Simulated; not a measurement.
# Run report: AgI, single-point calculation

- system: AgI (Fm-3m, 2 atoms in the cell)
- method: DFT PBEsol, scalar-relativistic, plane waves, PAW, no spin polarisation

The structure derives from a Materials Project entry. Figures and captions count atoms from 1; the log counts them from 0 in places.

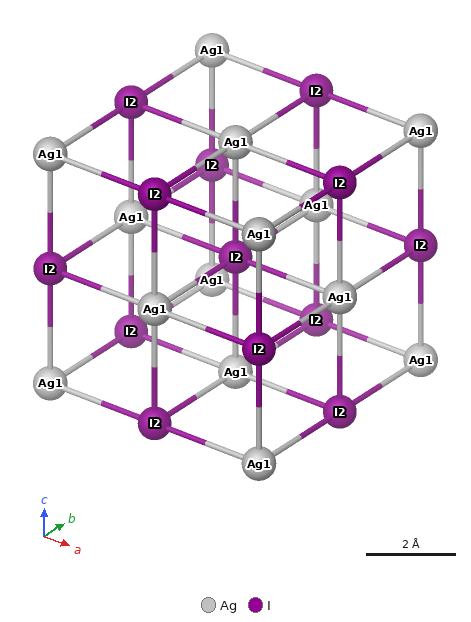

Fig. 1: The structure (ball-and-stick view of the cell 4 times as large as that of the calculation, set on its symmetry axes, seen at an oblique angle; atoms are numbered from 1 in the order of the input).

Input:
```yaml
crystal:
  lattice:
    - [0.0, 2.9926280354, 2.9926280354]
    - [2.9926280354, 0.0, 2.9926280354]
    - [2.9926280354, 2.9926280354, 0.0]
  atoms:
    - { symbol: Ag, position: [0.0, 0.0, 0.0] }
    - { symbol: I, position: [0.5, 0.5, 0.5] }
basis:
  ecutwfc: 420
kpoints:
  mp_grid: { grid: [10, 10, 10] }
hamiltonian:
  xc: pbesol
scf:
  occupations: { method: gaussian, width: 0.03 }
output:
  forces: true
  stress: true
  eigenvalues: true
  write_density: true
  write_potential: true
  elf: true
  volumetric_format: npy
```

Launch command:
```bash
dft run input.yaml --threads 1 --pin off --max-ram 2048MiB --backend cpu --events-out ev --progress --plain --runs-dir out
```

Log:
```
Engine: dft, x86_64-unknown-linux-gnu
Pseudopotentials: kind: paw
Pseudopotential: Ag, paw, valence charge 19, recommended cutoff 420 eV (normal), Ag.paw
Pseudopotential: I, paw, valence charge 17, recommended cutoff 420 eV (normal), I.paw
Functional definition: PBEsol
  exchange = pbesol_x
  correlation = pbesol_c
Crystal: 2 atoms, lattice volume = 53.603 Å³
Basis set: ecut = 420 eV, 1067 PW (Γ), exchange–correlation on 60×60×60 points (8 copies of the dense FFT grid, shifted against one another)
Bands: 22, of which v1, the nominal top of the filled ones, is band 18 counted from 1 (17 counted from 0)
Symmetry: 48 space group operations
Space group: Fm-3m (ITA 225), of the structure as read, at distance tolerance 3.8e-5 Å
k-points: 47 of 1000
Non-local potential: Ag, projectors of the file, l = 0: 3, l = 1: 2, l = 2: 2, l = 3: 1
Non-local potential: I, projectors of the file, l = 0: 2, l = 1: 2, l = 2: 2, l = 3: 2
PAW form: soft (Blöchl's): semilocal exchange-correlation on the pseudo side does not see the compensation charge
PAW frozen core: Ag, regenerated for the run's functional, and the local potential with it (the file was generated under x = pbe(κ = 0.804, μ = 0.2195149727645171), c = pbe(β = 0.06672455060314922))
PAW frozen core: I, regenerated for the run's functional, and the local potential with it (the file was generated under x = pbe(κ = 0.804, μ = 0.2195149727645171), c = pbe(β = 0.06672455060314922))
PAW one-centre angular grid: Ag, 590 points (default); XC on 64 Gauss nodes
PAW one-centre angular grid: I, 590 points (default); XC on 64 Gauss nodes
Initial density: superposition of atomic densities (neutral atoms: chi_scale 0, normalization atom), corrected by the library's trained network
Initial wavefunctions: pseudopotential atomic-orbital guess
Functional: x = pbesol(κ = 0.804, μ = 0.12345679012345678), c = pbesol(β = 0.046)
SCF iter   1: F=—  HF=-14954.826340 eV  |F-HF|=—  |Δ(HF+E_count)|=         —  Δρ=5.59e-3  dr2=1.70e-2  ethr=1.77e-3  ⟨swp⟩=6.2  Hψ=4963  notcnv=0
preconditioner: auto → none  [insulator: Δε(μ)=0.318 eV  Ē_g=9.758 eV  σ=0.030 eV  W_gap=1.00  n_scr=14 (ndim 8)  ℏωp=21.5 eV  f_vac=0.034  D(μ)=0.00/eV (n_scr^D=0)  ε∞_Penn≈5.9]
SCF iter   2: F=—  HF=-14954.820824 eV  |F-HF|=—  |Δ(HF+E_count)|=   5.52e-3  Δρ=2.34e-3  dr2=2.17e-3  ethr=4.73e-5  ⟨swp⟩=2.4  Hψ=2423  notcnv=0
SCF iter   3: F=—  HF=-14954.820305 eV  |F-HF|=—  |Δ(HF+E_count)|=   5.19e-4  Δρ=8.01e-4  dr2=2.57e-4  ethr=6.03e-6  ⟨swp⟩=2.0  Hψ=1988  notcnv=0
SCF iter   4: F=—  HF=-14954.820287 eV  |F-HF|=—  |Δ(HF+E_count)|=   1.80e-5  Δρ=3.36e-4  dr2=2.95e-5  ethr=7.13e-7  ⟨swp⟩=2.0  Hψ=1265  notcnv=0
SCF iter   5: F=—  HF=-14954.820305 eV  |F-HF|=—  |Δ(HF+E_count)|=   1.82e-5  Δρ=3.93e-5  dr2=4.29e-7  ethr=8.20e-8  ⟨swp⟩=2.4  Hψ=1570  notcnv=0
SCF iter   6: F=-14954.820306 eV  HF=-14954.820306 eV  |F-HF|=2.01e-9  |Δ(HF+E_count)|=   3.15e-7  Δρ=4.75e-6  dr2=9.25e-9  ethr=2.78e-10  ⟨swp⟩=10.0  Hψ=6963  notcnv=0
SCF 1 converged in 6 iterations: F = -14954.820306 eV  dr2 = 9.25e-9
  greatest PAW one-centre occupation: 1.001 electrons in one spin orbital (limit 2), on the Ag atom at site 0 (counted from 0), in its partial waves of l = 0
```

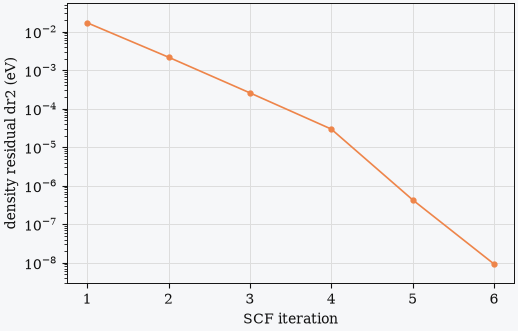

Fig. 2: Convergence of the self-consistent field: density residual dr2 against the SCF iteration. The residual falls at every step.

```
SCF converged after 6 iterations
Free energy (F): -14954.820306 eV
Harris-Foulkes:  -14954.820306 eV  (|F-HF|=2.01e-9)
Internal energy: -14954.820306 eV  (E = F + TS)
E sigma→0 (E₀):  -14954.820306 eV
Fermi energy:    10.490459 eV
--- Per-component energies (eV) ---
  E_band       = -662.599029
  E_kinetic    = 717.706170
  E_local      = -4526.050352  (includes V_loc(G=0)·N_el)
  E_nonlocal   = -3.355852
  E_hartree    = 2171.172433
  E_xc         = -309.539642
  E_vxc        = -361.062410  (∫ρ·V_xc dr)
  E_paw        = -8573.753580  (= ΣΔE_a)
  E_vpaw       = -832.187494  (= ΣTr[D̂ρ^β])
  E_aug_tail   = 0.000342  (compensation charges beyond the density's cutoff)
  E_ewald      = -4431.734705
  E_core_change = 0.734881  (= ΣΔE_core)
  E_smearing   = -0.000000  (= −TS)
  E_closure    = -0.000000  (closes the sum)
  Σ components = -14954.820306   (vs F -14954.820306, Δ=0.00e0)
--- Forces (eV/Å), atoms counted from 1 ---
  atom   1  Ag    -0.00000000     0.00000000     0.00000000
  atom   2  I      0.00000000    -0.00000000     0.00000000
  max |Σ_I F_I| component: 7.65e-29 eV/Å
--- Stress (GPa, compression-positive) ---
       -0.004305       0.000000      -0.000000
        0.000000      -0.004305       0.000000
        0.000000      -0.000000      -0.004305
  P = ⅓ Tr σ = -0.0043 GPa (-0.043 kbar)
--- Band table (eV; the first three rows and the last of 47) ---
  k-point 0: bands = ["-80.4526", "-43.9949", "-43.9949", "-43.9949", "-34.6806", "-34.6806", "-34.6787", "-34.6787", "-34.6787", "-3.1270", "6.7640", "6.7640", "6.8120", "6.8120", "6.8120", "8.7597", "8.7597", "8.7597", "11.2369", "18.3805", "18.3805", "18.3805"]
  k-point 1: bands = ["-80.4526", "-43.9949", "-43.9949", "-43.9949", "-34.6805", "-34.6805", "-34.6787", "-34.6787", "-34.6787", "-3.0683", "6.6237", "6.6237", "6.7306", "6.8313", "6.8313", "8.2130", "8.9463", "8.9463", "11.8971", "17.4487", "18.1960", "18.1960"]
  k-point 2: bands = ["-80.4526", "-43.9952", "-43.9949", "-43.9949", "-34.6805", "-34.6805", "-34.6786", "-34.6786", "-34.6786", "-2.9065", "6.2999", "6.3243", "6.3243", "6.8935", "6.8935", "7.5802", "9.3632", "9.3632", "12.9560", "16.5319", "17.2849", "17.2849"]
  k-point 46: bands = ["-80.4525", "-43.9955", "-43.9954", "-43.9953", "-34.6806", "-34.6802", "-34.6786", "-34.6782", "-34.6779", "-2.3073", "5.8367", "5.9440", "6.1743", "7.1653", "7.2785", "7.3806", "7.5139", "8.0566", "12.9934", "16.6183", "16.6426", "17.8055"]
```

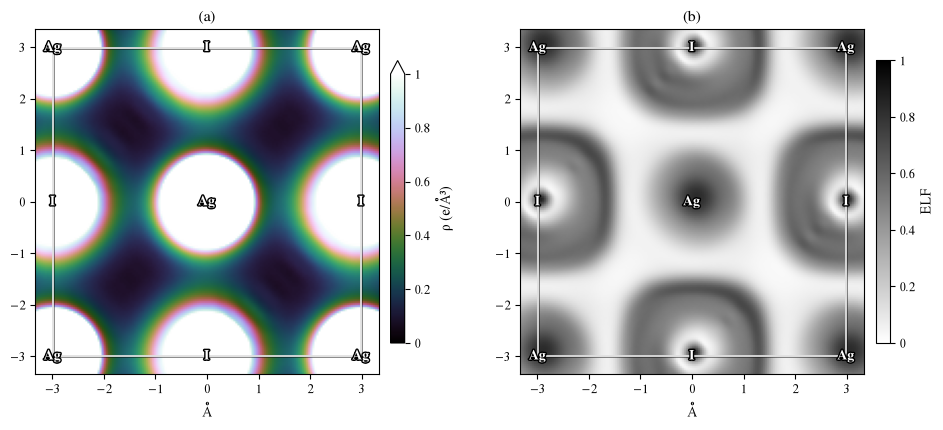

Fig. 3: (a) valence pseudo-density; (b) electron localisation function on the (010) plane of the conventional cell. The plane passes through Ag and I nuclei. Ag–I (2.99 Å): ρ is about 0.24 e/Å³ halfway; the ELF peaks at about 0.65 in the valence shell of I, 1.2 Å from its nucleus, and drops to about 0.15 between the two atoms. Away from the nuclei the density in this plane falls to 0.06 e/Å³ at its lowest. The strong features right at Ag lie inside the PAW spheres (semicore, d or f shells) and say nothing about bonding. The fields are those of the smooth PAW valence density.

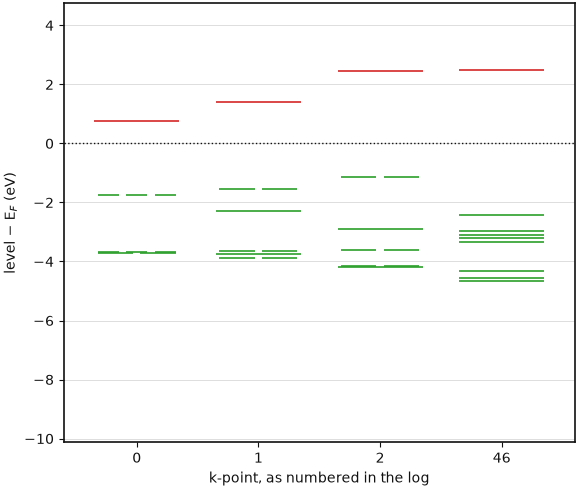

Fig. 4: Kohn–Sham levels near the Fermi level (dotted) at the few k-points that the log prints; levels within 0.02 eV of each other stand side by side. Among these points the highest filled and lowest empty levels are 1.87 eV apart; the gap on the full mesh, 0.38 eV, has an edge at a point that isn't printed.

Key numbers:

```tsv
quantity	value
outcome	converged
space group (tolerance 0.01 Å)	Fm-3m (225)
electrons treated	36
free energy	−14954.8203 eV
Fermi energy	10.490 eV
gap on the k-point mesh	0.38 eV
pressure	0.00 GPa
largest force (length of the vector)	under 0.001 eV/Å
hardware	1 thread of Intel Xeon @ 2.50GHz (Skylake/Cascade Lake), 16 GiB of memory available, shared host
wall time	3.4 s
peak memory	0.42 GiB
```
